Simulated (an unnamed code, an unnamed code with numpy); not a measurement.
# RaF2: band edges against volume, part 3 of 3

How does the volume move the gap of RaF2?

unnamed code; DFT PBEsol, scalar-relativistic, plane waves, PAW.

So far, gap (eV): step 3 (effective masses) 5.94; step 6 (V/V0 1.05) 5.78; step 9 (V/V0 1.025) 5.86; step 12 (V/V0 0.975) 6.02.

The database entry behind the starting cell is an old determination (1936), so it need not match the best structure at ambient conditions.

**14. Bands over the whole zone, V/V0 0.95 (continued)**

The electronic bands at the labelled points (eV, zero at the Fermi level of the run; v1 is the highest filled band, c1 the lowest empty one):

```
    point     v4     v3     v2     v1    c1    c2    c3    c4
        Γ  -4.71  -3.27  -3.27  -3.27  3.06  6.84  6.84  9.18
        X  -3.60  -3.46  -3.12  -3.12  4.19  6.45  8.88  9.59
        U  -3.51  -3.39  -3.31  -3.20  4.45  6.85  7.54  8.47
jump to K  -3.51  -3.39  -3.31  -3.20  4.45  6.85  7.54  8.47
        Γ  -4.71  -3.27  -3.27  -3.27  3.06  6.84  6.84  9.18
        L  -3.95  -3.34  -3.18  -3.18  6.13  6.27  6.66  6.66
        W  -3.51  -3.37  -3.37  -3.36  4.44  7.35  7.50  7.50
        X  -3.60  -3.46  -3.12  -3.12  4.19  6.45  8.88  9.59
```

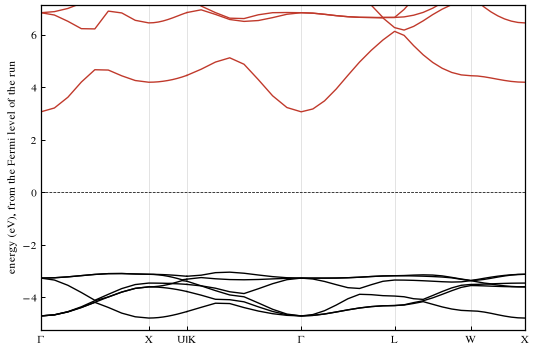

Electronic bands along the path; lines of filled and empty bands in two colours.

The path shows an indirect gap of 6.11 eV (valence top between K and Γ, conduction bottom at Γ). The least direct gap is 6.33 eV.

**15. Curvature at the band edges, V/V0 0.95**

Contents of input.yaml:

```yaml
crystal:
  lattice:
    - [0.0, 3.1300234708, 3.1300234708]
    - [3.1300234708, 0.0, 3.1300234708]
    - [3.1300234708, 3.1300234708, 0.0]
  atoms:
    - { symbol: Ra, position: [0.0, 0.0, 0.0] }
    - { symbol: F, position: [0.25, 0.25, 0.25] }
    - { symbol: F, position: [0.75, 0.75, 0.75] }
kpoints:
  mp_grid: { grid: [6, 6, 6] }
hamiltonian:
  xc: pbesol
scf:
  occupations: { method: gaussian, width: 0.01 }
  n_extra_bands: 9
output:
  eigenvalues: true
  eigenstates:
    kpoints:
      - [0.0, 0.0, 0.0]
      - [0.0, 0.00398527, 0.00398527]
      - [0.00398527, 0.0, 0.00398527]
      - [0.00398527, 0.00398527, 0.0]
      - [0.002818011, 0.002818011, 0.005636022]
      - [-0.002818011, 0.002818011, 0.0]
      - [0.002818011, 0.005636022, 0.002818011]
      - [-0.002818011, 0.0, 0.002818011]
      [... 98 more points cut here ...]
checkpoint:
  read: start.run
  write: ck
  compress: false
  write_wavefunctions: false
  write_every: 100000
```

Started as:

```
$ dft run input.yaml --threads 4 --pin off --max-ram 9216MiB --backend cpu --events-out ev --progress --plain --runs-dir out
```

Numbers of over 12 decimals in the logs are rounded to 6 here.

The log of the run:

```text
[...]
Crystal: 3 atoms, lattice volume = 61.330 Å³
Basis set: ecut = 540 eV, 1807 PW (Γ)
Bands: 26, of which v1, the nominal top of the filled ones, is band 17 counted from 1 (16 counted from 0)
Symmetry: 48 space group operations
[...]
k-points: 16 of 216
[...]
--- Band table (eV; the first three rows and the last of 16) ---
  k-point 0: bands = [... 13 lower, 3.5873, 5.0281, 5.0281, 5.0281, 11.3620, 15.1375, 15.1375, 17.4736, ... 5 higher]
  k-point 1: bands = [... 13 lower, 3.9242, 4.8198, 5.0287, 5.0287, 12.0691, 15.0415, 15.0415, 17.0247, ... 5 higher]
  k-point 2: bands = [... 13 lower, 4.4194, 4.6701, 5.0709, 5.0709, 13.4142, 14.9584, 14.9584, 15.7727, ... 5 higher]
  k-point 15: bands = [... 13 lower, 4.8054, 4.8115, 5.0065, 5.0503, 12.6659, 15.2244, 15.9232, 16.5689, ... 5 higher]
[key lines of the parts left out:]
SCF converged after 3 iterations
Free energy (F): -16792.032183 eV
Fermi energy:    8.297105 eV
```

It took 2.4 s on 4 threads of Arm Neoverse V2, shared host; peak memory 0.45 GiB; 8.9 s of CPU time.

Principal masses from central differences at 0.008 and 0.03 1/Å; none where several bands meet, where no mass tensor could be fitted or where the gap at the point is too small for a parabola. Band extrema:

```
      band     point  k1      k2       k3  valleys in the zone  degeneracy  E - E_VBM (eV)  direct gap there (eV)  m1 (m_e)  m2 (m_e)  m3 (m_e)  DOS mass of one valley (m_e)  conductivity mass (m_e)  non-parabolicity (1/eV)
conduction         Γ   0       0        0                    1           1           6.106                  6.334     0.404     0.404     0.404                         0.404                    0.404                        -
   valence  Γ-K 0.66   0  0.2457  -0.2457                   12           1               0                   8.15      1.95         3       8.8                          3.72                     3.12                        -
```

At V/V0 = 0.95 the gap is 6.11 eV, from Γ–K at 0.66 to Γ, against 6.02 eV (Γ–K at 0.65 to Γ) at 0.975.

**16. The series**

This step: DFT PBEsol, scalar-relativistic, plane waves, PAW (unnamed code with numpy post-processing).

Series, by row:

```
 V/V0  pressure (GPa)  gap (eV)       VBM  CBM  electron conductivity mass (m_e)  hole conductivity mass (m_e)
 1.05            -3.2     5.777  Γ-K 0.64    Γ                             0.419                          3.75
1.025           -2.16     5.859  Γ-K 0.65    Γ                             0.408                          3.59
    1           -0.96     5.941  Γ-K 0.65    Γ                             0.412                          3.43
0.975            0.43     6.023  Γ-K 0.65    Γ                             0.408                          3.27
 0.95            2.05     6.106  Γ-K 0.66    Γ                             0.404                          3.12
```

The gap by pressure:

```
pressure (GPa)  gap (eV)
         -3.20      5.78
         -2.16      5.86
         -0.96      5.94
          0.43      6.02
          2.05      6.11
```

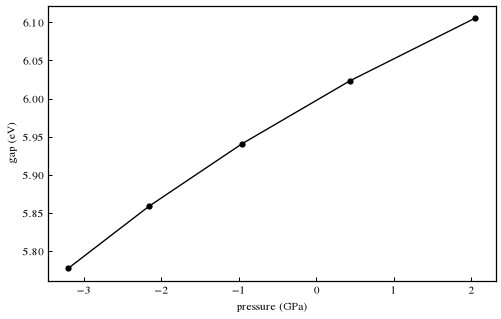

Gap against pressure.

**17. Results**

```json
{"V/V0, first and last": "1.05 and 0.95", "pressure (GPa), first and last": "-3.2 and 2.05", "gap (eV), first and last": "5.777 and 6.106", "VBM, first and last": "Γ-K 0.64 and Γ-K 0.66", "electron conductivity mass (m_e), first and last": "0.419 and 0.404", "hole conductivity mass (m_e), first and last": "3.75 and 3.12"}
```

**Reading.** A parabola through the 4 points from -2.2 to 2.0 GPa with the conduction minimum at Γ gives a gap of 6.00 eV and a slope of 58 meV/GPa at zero pressure. The gap opens with pressure over the whole range. A real crystal may change phase within this range. Semilocal functionals usually give gaps that are too small, and light masses that are too light along with them. Spin–orbit coupling is left out, which can shift and split bands of the heavier elements. Heavy hole masses rest on level differences of a few meV, which the changing plane-wave count disturbs at this cutoff; they can be off by a quarter.

[Launcher and loader lines and one remark on files are left out of these logs.]

[Logs are printed without paths, hosts, clocks, repeated set-up lines and the standing remarks that a program may print on its own settings, such as how far it seeks lower states.]

[Hosts, paths, dates, database ids (printed as entryN), source tags and the programs' standing remarks are cut or masked in the printed files.]
